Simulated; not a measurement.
**Si (charge −2): geometry relaxation (part 1 of 3)**

System: Si (defect cell, 53 atoms in the cell, total charge −2).
Method: DFT PBE, scalar-relativistic, plane waves, PAW, no spin polarisation.

The structure derives from a Materials Project entry. It belongs to a series of runs on one base structure; here: Si after trading places with the vacancy, charge -2, atoms relaxed.

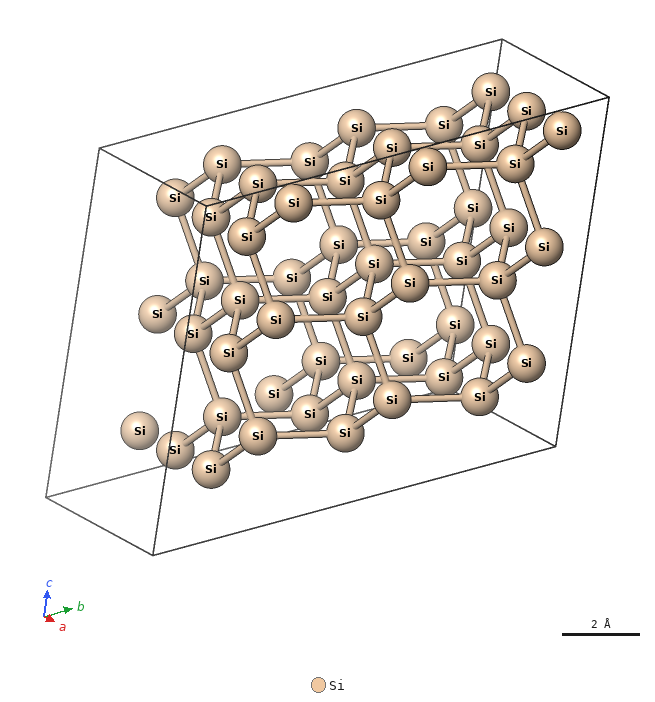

**Figure 1.** The input geometry (ball-and-stick view of the cell of the calculation, seen slightly off an axis). Near neighbours in the crystal (not all of them lie inside the picture): Si has 3 Si at 2.37 Å; Si has 4 Si at 2.37 Å.

### Input file
```yaml
crystal:
  lattice:
    - [8.205140644, 0.0, 8.205140644]
    - [8.205140644, 8.205140644, 0.0]
    - [0.0, 8.205140644, 8.205140644]
  atoms:
    - { symbol: Si, position: [0.1666666667, 0.1666666667, 0.1666666667] }
    - { symbol: Si, position: [0.25, 0.5833333333, 0.25] }
    - { symbol: Si, position: [0.25, 0.9166666667, 0.25] }
    - { symbol: Si, position: [0.5833333333, 0.25, 0.25] }
    - { symbol: Si, position: [0.5833333333, 0.5833333333, 0.25] }
    - { symbol: Si, position: [0.5833333333, 0.9166666667, 0.25] }
    - { symbol: Si, position: [0.9166666667, 0.25, 0.25] }
    - { symbol: Si, position: [0.9166666667, 0.5833333333, 0.25] }
    - { symbol: Si, position: [0.9166666667, 0.9166666667, 0.25] }
    - { symbol: Si, position: [0.25, 0.25, 0.5833333333] }
    - { symbol: Si, position: [0.25, 0.5833333333, 0.5833333333] }
    - { symbol: Si, position: [0.25, 0.9166666667, 0.5833333333] }
    - { symbol: Si, position: [0.5833333333, 0.25, 0.5833333333] }
    - { symbol: Si, position: [0.5833333333, 0.5833333333, 0.5833333333] }
    - { symbol: Si, position: [0.5833333333, 0.9166666667, 0.5833333333] }
    - { symbol: Si, position: [0.9166666667, 0.25, 0.5833333333] }
    - { symbol: Si, position: [0.9166666667, 0.5833333333, 0.5833333333] }
    - { symbol: Si, position: [0.9166666667, 0.9166666667, 0.5833333333] }
    - { symbol: Si, position: [0.25, 0.25, 0.9166666667] }
    - { symbol: Si, position: [0.25, 0.5833333333, 0.9166666667] }
    - { symbol: Si, position: [0.25, 0.9166666667, 0.9166666667] }
    - { symbol: Si, position: [0.5833333333, 0.25, 0.9166666667] }
    - { symbol: Si, position: [0.5833333333, 0.5833333333, 0.9166666667] }
    - { symbol: Si, position: [0.5833333333, 0.9166666667, 0.9166666667] }
    - { symbol: Si, position: [0.9166666667, 0.25, 0.9166666667] }
    - { symbol: Si, position: [0.9166666667, 0.5833333333, 0.9166666667] }
    - { symbol: Si, position: [0.9166666667, 0.9166666667, 0.9166666667] }
    - { symbol: Si, position: [0.1666666667, 0.5, 0.1666666667] }
    - { symbol: Si, position: [0.1666666667, 0.8333333333, 0.1666666667] }
    - { symbol: Si, position: [0.5, 0.1666666667, 0.1666666667] }
    - { symbol: Si, position: [0.5, 0.5, 0.1666666667] }
    - { symbol: Si, position: [0.5, 0.8333333333, 0.1666666667] }
    - { symbol: Si, position: [0.8333333333, 0.1666666667, 0.1666666667] }
    - { symbol: Si, position: [0.8333333333, 0.5, 0.1666666667] }
    - { symbol: Si, position: [0.8333333333, 0.8333333333, 0.1666666667] }
    - { symbol: Si, position: [0.1666666667, 0.1666666667, 0.5] }
    - { symbol: Si, position: [0.1666666667, 0.5, 0.5] }
    - { symbol: Si, position: [0.1666666667, 0.8333333333, 0.5] }
    - { symbol: Si, position: [0.5, 0.1666666667, 0.5] }
    - { symbol: Si, position: [0.5, 0.5, 0.5] }
    - { symbol: Si, position: [0.5, 0.8333333333, 0.5] }
    - { symbol: Si, position: [0.8333333333, 0.1666666667, 0.5] }
    - { symbol: Si, position: [0.8333333333, 0.5, 0.5] }
    - { symbol: Si, position: [0.8333333333, 0.8333333333, 0.5] }
    - { symbol: Si, position: [0.1666666667, 0.1666666667, 0.8333333333] }
    - { symbol: Si, position: [0.1666666667, 0.5, 0.8333333333] }
    - { symbol: Si, position: [0.1666666667, 0.8333333333, 0.8333333333] }
    - { symbol: Si, position: [0.5, 0.1666666667, 0.8333333333] }
    - { symbol: Si, position: [0.5, 0.5, 0.8333333333] }
    - { symbol: Si, position: [0.5, 0.8333333333, 0.8333333333] }
    - { symbol: Si, position: [0.8333333333, 0.1666666667, 0.8333333333] }
    - { symbol: Si, position: [0.8333333333, 0.5, 0.8333333333] }
    - { symbol: Si, position: [0.8333333333, 0.8333333333, 0.8333333333] }
total_charge: -2
basis:
  ecutwfc: 420
  xc_grid: 2
kpoints:
  mp_grid: { grid: [2, 2, 2], shift: [0.0, 0.0, 0.0] }
hamiltonian:
  xc: pbe
scf:
  occupations: { method: gaussian, width: 0.02 }
output:
  forces: true
  stress: false
  eigenvalues: true
relax:
  adjacent_minimum: "off"
  f_tol: 0.02
  max_steps: 60
```

Run on 8 threads of Intel Xeon (Granite Rapids), 32 GiB of memory available, shared host.

Command:
```bash
dft run input.yaml --threads 8 --pin off --max-ram 20480MiB --backend cpu --events-out ev --progress --plain --runs-dir out
```

### What the program printed
```
Engine: dft, x86_64-unknown-linux-gnu
Pseudopotentials: kind: paw
Pseudopotential: Si, paw, valence charge 4, recommended cutoff 420 eV (normal), Si.paw
Functional definition: PBE
  parameter kappa = 0.804
  parameter beta = 0.06672455060314922
  exchange = pbe_x(kappa = kappa, mu = beta*pi^2/3)
  correlation = pbe_c(beta = beta)
Crystal: 53 atoms, lattice volume = 1104.811 Å³
Basis set: ecut = 420 eV, 21595 PW (Γ), exchange–correlation on 160×160×160 points (8 copies of the dense FFT grid, shifted against one another)
Bands: 160, of which v1, the nominal top of the filled ones, is band 107 counted from 1 (106 counted from 0)
Symmetry: 24 space group operations
Space group: F-43m (ITA 216), of the structure as read, at distance tolerance 1.0e-4 Å
k-points: 3 of 8
Non-local potential: Si, projectors of the file, l = 0: 2, l = 1: 2, l = 2: 2
PAW form: soft (Blöchl's): semilocal exchange-correlation on the pseudo side does not see the compensation charge
PAW one-centre angular grid: Si, 110 points (default); XC on 64 Gauss nodes
Initial density: superposition of atomic densities (neutral atoms scaled as one to the charged cell's electrons: chi_scale 0, normalization atom), corrected by the library's trained network
Initial wavefunctions: pseudopotential atomic-orbital guess
Functional: x = pbe(κ = 0.804, μ = 0.2195149727645171), c = pbe(β = 0.06672455060314922)
SCF iter   1: F=—  HF=-33681.195560 eV  |F-HF|=—  |Δ(HF+E_count)|=         —  Δρ=4.04e-3  dr2=9.17e-1  ethr=1.77e-3  ⟨swp⟩=6.0  Hψ=2241  notcnv=0  defer=71
preconditioner: auto → Resta (q_TF=auto, 2.075 Å⁻¹)  ε∞=5.5  [insulator: Δε(μ)=0.029 eV  Ē_g=7.722 eV  σ=0.020 eV  W_gap=0.67  n_scr=168 (ndim 8)  ℏωp=16.3 eV  f_vac=0.000  D(μ)=39.91/eV (n_scr^D=330)  ε∞_Penn≈5.5]
SCF iter   2: F=—  HF=-33681.093995 eV  |F-HF|=—  |Δ(HF+E_count)|=   1.02e-1  Δρ=1.51e-3  dr2=4.72e-2  ethr=4.28e-4  ⟨swp⟩=2.3  Hψ=570  notcnv=0  defer=105
SCF iter   3: F=—  HF=-33681.089416 eV  |F-HF|=—  |Δ(HF+E_count)|=   4.58e-3  Δρ=8.71e-4  dr2=2.64e-2  ethr=2.21e-5  ⟨swp⟩=2.0  Hψ=434  notcnv=0  defer=129
SCF iter   4: F=—  HF=-33681.091641 eV  |F-HF|=—  |Δ(HF+E_count)|=   2.22e-3  Δρ=8.33e-4  dr2=4.94e-2  ethr=1.23e-5  ⟨swp⟩=2.0  Hψ=445  notcnv=0  defer=129
SCF iter   5: F=—  HF=-33681.089720 eV  |F-HF|=—  |Δ(HF+E_count)|=   1.92e-3  Δρ=5.12e-4  dr2=1.91e-2  ethr=1.23e-5  ⟨swp⟩=1.0  Hψ=351  notcnv=0  defer=129
SCF iter   6: F=—  HF=-33681.088689 eV  |F-HF|=—  |Δ(HF+E_count)|=   1.03e-3  Δρ=1.38e-4  dr2=1.42e-3  ethr=8.95e-6  ⟨swp⟩=1.0  Hψ=351  notcnv=0  defer=129
SCF iter   7: F=—  HF=-33681.088879 eV  |F-HF|=—  |Δ(HF+E_count)|=   1.90e-4  Δρ=2.36e-5  dr2=4.67e-5  ethr=6.63e-7  ⟨swp⟩=1.0  Hψ=480  notcnv=0  defer=129
SCF iter   8: F=-33681.088879 eV  HF=-33681.088880 eV  |F-HF|=9.58e-7  |Δ(HF+E_count)|=   1.24e-6  Δρ=4.59e-6  dr2=1.12e-6  ethr=4.67e-9  ⟨swp⟩=16.0  Hψ=2724  notcnv=0
SCF 1 converged in 8 iterations: F = -33681.088879 eV  dr2 = 1.12e-6
  greatest PAW one-centre occupation: 0.655 electrons in one spin orbital (limit 2), on the Si atom at site 29 (counted from 0), in its partial waves of l = 0
relax step   1: F+E_penalty+E_count = -33681.08887881 eV  Δ(F+E_penalty+E_count) = +0.000e0 eV  max|allowed force component| = 2.252e-1 eV/Å  Δτ_max = 0.0000 Å  (8 SCF iters, dr2 threshold 1.00e-5 eV, accepted)
Initial density: handed on by an earlier stage of this run
Initial wavefunctions: those handed on with the density
iter 1 solved again at ethr=1.44e-4 eV; its pass at ethr=3.10e-3 eV (dr2=3.08e-1 eV) is discarded
SCF iter   1: F=—  HF=-33681.498825 eV  |F-HF|=—  |Δ(HF+E_count)|=         —  Δρ=3.42e-3  dr2=3.15e-1  ethr=1.44e-4  ⟨swp⟩=2.0  Hψ=1643  notcnv=0  defer=138
preconditioner: auto → Resta (q_TF=auto, 2.075 Å⁻¹)  ε∞=5.5  [insulator: Δε(μ)=0.119 eV  Ē_g=7.715 eV  σ=0.020 eV  W_gap=0.62  n_scr=168 (ndim 8)  ℏωp=16.3 eV  f_vac=0.000  D(μ)=53.63/eV (n_scr^D=530)  ε∞_Penn≈5.5]
SCF iter   2: F=—  HF=-33681.461930 eV  |F-HF|=—  |Δ(HF+E_count)|=   3.69e-2  Δρ=1.70e-3  dr2=4.06e-2  ethr=1.44e-4  ⟨swp⟩=2.3  Hψ=483  notcnv=0  defer=138
SCF iter   3: F=—  HF=-33681.460962 eV  |F-HF|=—  |Δ(HF+E_count)|=   9.67e-4  Δρ=5.58e-4  dr2=1.03e-2  ethr=1.90e-5  ⟨swp⟩=2.3  Hψ=484  notcnv=0  defer=140
SCF iter   4: F=—  HF=-33681.462844 eV  |F-HF|=—  |Δ(HF+E_count)|=   1.88e-3  Δρ=4.67e-4  dr2=1.69e-2  ethr=4.80e-6  ⟨swp⟩=2.3  Hψ=576  notcnv=0  defer=140
SCF iter   5: F=—  HF=-33681.461752 eV  |F-HF|=—  |Δ(HF+E_count)|=   1.09e-3  Δρ=3.34e-4  dr2=8.94e-3  ethr=4.80e-6  ⟨swp⟩=1.0  Hψ=340  notcnv=0  defer=140
SCF iter   6: F=—  HF=-33681.460839 eV  |F-HF|=—  |Δ(HF+E_count)|=   9.13e-4  Δρ=1.15e-4  dr2=1.08e-3  ethr=4.18e-6  ⟨swp⟩=2.0  Hψ=361  notcnv=0  defer=140
SCF iter   7: F=—  HF=-33681.461079 eV  |F-HF|=—  |Δ(HF+E_count)|=   2.40e-4  Δρ=4.71e-6  dr2=6.28e-7  ethr=5.06e-7  ⟨swp⟩=1.7  Hψ=502  notcnv=0  defer=140
SCF iter   8: F=-33681.461082 eV  HF=-33681.461083 eV  |F-HF|=1.28e-6  |Δ(HF+E_count)|=   4.16e-6  Δρ=4.81e-6  dr2=1.43e-6  ethr=2.93e-10  ⟨swp⟩=14.3  Hψ=2711  notcnv=0
SCF 2 converged in 8 iterations: F = -33681.461082 eV  dr2 = 1.43e-6
  greatest PAW one-centre occupation: 0.660 electrons in one spin orbital (limit 2), on the Si atom at site 35 (counted from 0), in its partial waves of l = 0
relax step   2: F+E_penalty+E_count = -33681.46108189 eV  Δ(F+E_penalty+E_count) = -3.722e-1 eV  max|allowed force component| = 2.175e-1 eV/Å  Δτ_max = 0.1750 Å  (8 SCF iters, dr2 threshold 3.17e-6 eV, accepted)
SCF iter   1: F=—  HF=-33681.525016 eV  |F-HF|=—  |Δ(HF+E_count)|=         —  Δρ=3.79e-3  dr2=2.43e-1  ethr=1.68e-3  ⟨swp⟩=4.3  Hψ=1360  notcnv=0  defer=110
preconditioner: auto → Resta (q_TF=auto, 2.075 Å⁻¹)  ε∞=5.5  [insulator: Δε(μ)=0.135 eV  Ē_g=7.674 eV  σ=0.020 eV  W_gap=0.62  n_scr=168 (ndim 8)  ℏωp=16.3 eV  f_vac=0.000  D(μ)=53.63/eV (n_scr^D=530)  ε∞_Penn≈5.5]
SCF iter   2: F=—  HF=-33681.484271 eV  |F-HF|=—  |Δ(HF+E_count)|=   4.07e-2  Δρ=2.15e-3  dr2=7.22e-2  ethr=1.14e-4  ⟨swp⟩=2.0  Hψ=569  notcnv=0  defer=132
SCF iter   3: F=—  HF=-33681.469142 eV  |F-HF|=—  |Δ(HF+E_count)|=   1.51e-2  Δρ=2.05e-4  dr2=1.14e-3  ethr=3.37e-5  ⟨swp⟩=2.7  Hψ=573  notcnv=0  defer=139
SCF iter   4: F=—  HF=-33681.469475 eV  |F-HF|=—  |Δ(HF+E_count)|=   3.33e-4  Δρ=7.21e-5  dr2=9.49e-5  ethr=5.32e-7  ⟨swp⟩=2.0  Hψ=714  notcnv=0  defer=139
SCF iter   5: F=—  HF=-33681.469500 eV  |F-HF|=—  |Δ(HF+E_count)|=   2.53e-5  Δρ=1.67e-5  dr2=5.86e-6  ethr=4.44e-8  ⟨swp⟩=2.0  Hψ=597  notcnv=0  defer=139
SCF iter   6: F=-33681.469504 eV  HF=-33681.469504 eV  |F-HF|=1.59e-7  |Δ(HF+E_count)|=   3.66e-6  Δρ=4.13e-6  dr2=2.93e-7  ethr=1.38e-9  ⟨swp⟩=13.7  Hψ=2886  notcnv=0
SCF 3 converged in 6 iterations: F = -33681.469504 eV  dr2 = 2.93e-7
  greatest PAW one-centre occupation: 0.663 electrons in one spin orbital (limit 2), on the Si atom at site 35 (counted from 0), in its partial waves of l = 0
relax step   3: F+E_penalty+E_count = -33681.46950419 eV  Δ(F+E_penalty+E_count) = -8.422e-3 eV  max|allowed force component| = 2.678e-1 eV/Å  Δτ_max = 0.1950 Å  (6 SCF iters, dr2 threshold 2.96e-6 eV, accepted)
SCF iter   1: F=—  HF=-33681.567854 eV  |F-HF|=—  |Δ(HF+E_count)|=         —  Δρ=1.73e-3  dr2=4.08e-2  ethr=1.68e-4  ⟨swp⟩=3.0  Hψ=1145  notcnv=0  defer=139
preconditioner: auto → Resta (q_TF=auto, 2.075 Å⁻¹)  ε∞=5.5  [insulator: Δε(μ)=0.134 eV  Ē_g=7.686 eV  σ=0.020 eV  W_gap=0.62  n_scr=168 (ndim 8)  ℏωp=16.3 eV  f_vac=0.000  D(μ)=53.63/eV (n_scr^D=530)  ε∞_Penn≈5.5]
SCF iter   2: F=—  HF=-33681.561753 eV  |F-HF|=—  |Δ(HF+E_count)|=   6.10e-3  Δρ=9.90e-4  dr2=1.42e-2  ethr=1.91e-5  ⟨swp⟩=1.0  Hψ=552  notcnv=0  defer=139
SCF iter   3: F=—  HF=-33681.558502 eV  |F-HF|=—  |Δ(HF+E_count)|=   3.25e-3  Δρ=8.85e-5  dr2=1.50e-4  ethr=6.66e-6  ⟨swp⟩=2.0  Hψ=540  notcnv=0  defer=139
iter 4 did not close the SCF: its close was put off for the readings that it lacked (scf_convergence_deferred on its scf_iter line)
SCF iter   4: F=-33681.558543 eV  HF=-33681.558541 eV  |F-HF|=1.47e-6  |Δ(HF+E_count)|=   3.93e-5  Δρ=2.98e-5  dr2=1.73e-5  ethr=7.03e-8  ⟨swp⟩=2.0  Hψ=649  notcnv=0  defer=139
iter 5 did not close the SCF: its close was put off for the readings that it lacked (scf_convergence_deferred on its scf_iter line)
SCF iter   5: F=-33681.558547 eV  HF=-33681.558547 eV  |F-HF|=1.65e-8  |Δ(HF+E_count)|=   6.23e-6  Δρ=5.59e-6  dr2=8.05e-7  ethr=8.10e-9  ⟨swp⟩=2.0  Hψ=613  notcnv=0  defer=139
SCF iter   6: F=-33681.558548 eV  HF=-33681.558548 eV  |F-HF|=3.85e-8  |Δ(HF+E_count)|=   3.41e-7  Δρ=1.77e-6  dr2=3.88e-8  ethr=3.76e-10  ⟨swp⟩=12.0  Hψ=2642  notcnv=0
SCF 4 converged in 6 iterations: F = -33681.558548 eV  dr2 = 3.88e-8
  greatest PAW one-centre occupation: 0.663 electrons in one spin orbital (limit 2), on the Si atom at site 0 (counted from 0), in its partial waves of l = 0
relax step   4: F+E_penalty+E_count = -33681.55854766 eV  Δ(F+E_penalty+E_count) = -8.904e-2 eV  max|allowed force component| = 5.217e-2 eV/Å  Δτ_max = 0.0341 Å  (6 SCF iters, dr2 threshold 6.69e-5 eV, accepted)
SCF iter   1: F=—  HF=-33681.570726 eV  |F-HF|=—  |Δ(HF+E_count)|=         —  Δρ=7.56e-4  dr2=7.50e-3  ethr=5.11e-5  ⟨swp⟩=3.0  Hψ=1135  notcnv=0  defer=139
preconditioner: auto → Resta (q_TF=auto, 2.075 Å⁻¹)  ε∞=5.5  [insulator: Δε(μ)=0.133 eV  Ē_g=7.688 eV  σ=0.020 eV  W_gap=0.62  n_scr=168 (ndim 8)  ℏωp=16.3 eV  f_vac=0.000  D(μ)=53.63/eV (n_scr^D=530)  ε∞_Penn≈5.5]
SCF iter   2: F=—  HF=-33681.569708 eV  |F-HF|=—  |Δ(HF+E_count)|=   1.02e-3  Δρ=4.27e-4  dr2=2.17e-3  ethr=3.50e-6  ⟨swp⟩=1.0  Hψ=552  notcnv=0  defer=139
SCF iter   3: F=—  HF=-33681.569374 eV  |F-HF|=—  |Δ(HF+E_count)|=   3.34e-4  Δρ=3.58e-5  dr2=1.65e-5  ethr=1.01e-6  ⟨swp⟩=2.0  Hψ=556  notcnv=0  defer=139
SCF iter   4: F=—  HF=-33681.569709 eV  |F-HF|=—  |Δ(HF+E_count)|=   3.35e-4  Δρ=7.82e-6  dr2=1.00e-6  ethr=7.72e-9  ⟨swp⟩=2.0  Hψ=661  notcnv=0  defer=139
iter 5 did not close the SCF: its close was put off for the readings that it lacked (scf_convergence_deferred on its scf_iter line)
SCF iter   5: F=-33681.569710 eV  HF=-33681.569710 eV  |F-HF|=3.46e-8  |Δ(HF+E_count)|=   5.71e-7  Δρ=1.76e-6  dr2=6.25e-8  ethr=4.69e-10  ⟨swp⟩=2.0  Hψ=601  notcnv=0  defer=139
SCF iter   6: F=-33681.569710 eV  HF=-33681.569710 eV  |F-HF|=3.18e-9  |Δ(HF+E_count)|=   4.91e-8  Δρ=4.40e-7  dr2=2.62e-9  ethr=2.92e-11  ⟨swp⟩=12.7  Hψ=2664  notcnv=0
SCF 5 converged in 6 iterations: F = -33681.569710 eV  dr2 = 2.62e-9
  greatest PAW one-centre occupation: 0.662 electrons in one spin orbital (limit 2), on the Si atom at site 35 (counted from 0), in its partial waves of l = 0
relax step   5: F+E_penalty+E_count = -33681.56970976 eV  Δ(F+E_penalty+E_count) = -1.116e-2 eV  max|allowed force component| = 1.742e-2 eV/Å  Δτ_max = 0.0379 Å  (6 SCF iters, accepted)
```

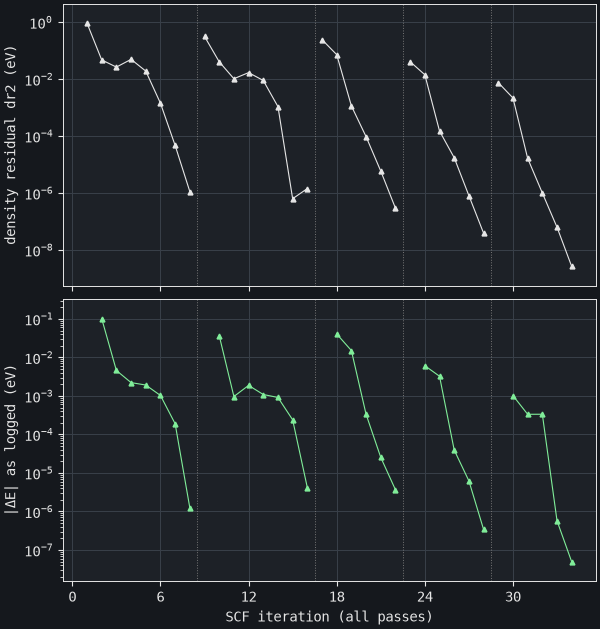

**Figure 2.** Convergence of the self-consistent field: density residual dr2 and size of the energy change against the SCF iteration. The dotted lines part the SCF passes of the relaxation: geometry steps, rejected trials and re-solves on a re-selected basis. The 5 passes take 6 to 8 iterations each, 34 in all.

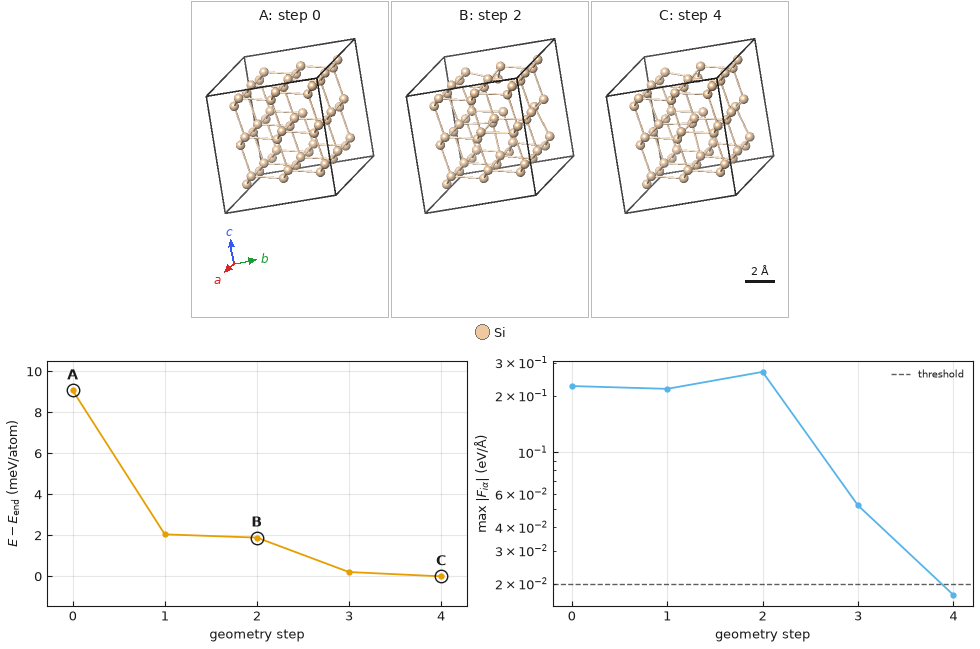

**Figure 3.** Frames of the relaxation (ball-and-stick view of the cell of the calculation (origin shifted), seen slightly off an axis) above the curves, on which the letters mark them (the first geometry is step 0 here and step 1 in the log).

The PBE relaxation behind this (53 atoms in its input) took 17 s of wall time on 8 threads of Intel Xeon 6975P-C (Granite Rapids). The machine was shared with other jobs. The program was a development build.
